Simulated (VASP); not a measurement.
# AgAuTe₄: crystal structure

AgAuTe₄ in the monoclinic space group P2/c, with a = 8.855 Å, b = 4.352 Å, c = 10.106 Å and β = 124.3°. This is the relaxed structure, by PBEsol in VASP.

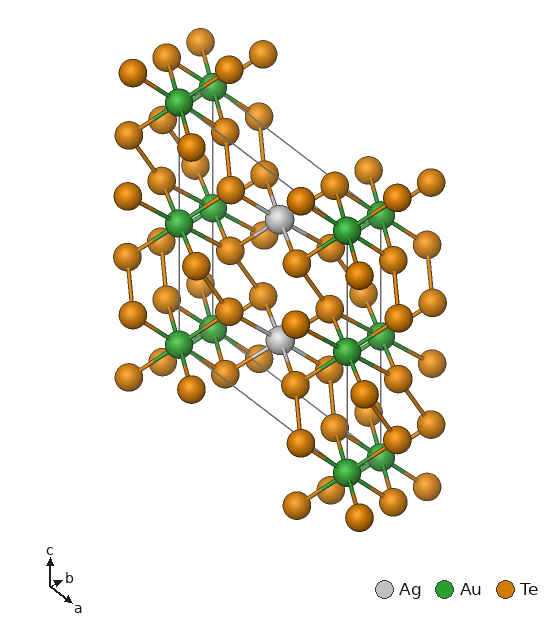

The frame is the conventional cell. Atoms beyond the cell are drawn where they complete the neighbours of those inside.

**By how many Te atoms is Ag surrounded, and in which shape?** Six Te, at the corners of a distorted octahedron, four at 2.73–2.89 Å and two at 3.09 Å.

**How many Te atoms surround each Au, and how are they arranged?** Six Te, at the corners of a distorted octahedron, four at 2.68–2.72 Å and two at 3.20 Å.

The relaxed cell's volume is 3.4 % smaller than the measured one.

Cost of the run (VASP, cell relaxation, PBEsol, AgTe4Au, 12 atoms, k-mesh 4×6×3, cutoff 520 eV): 15 min of wall time on 8 MPI ranks of AMD EPYC 9R45 (Zen 5), shared host.
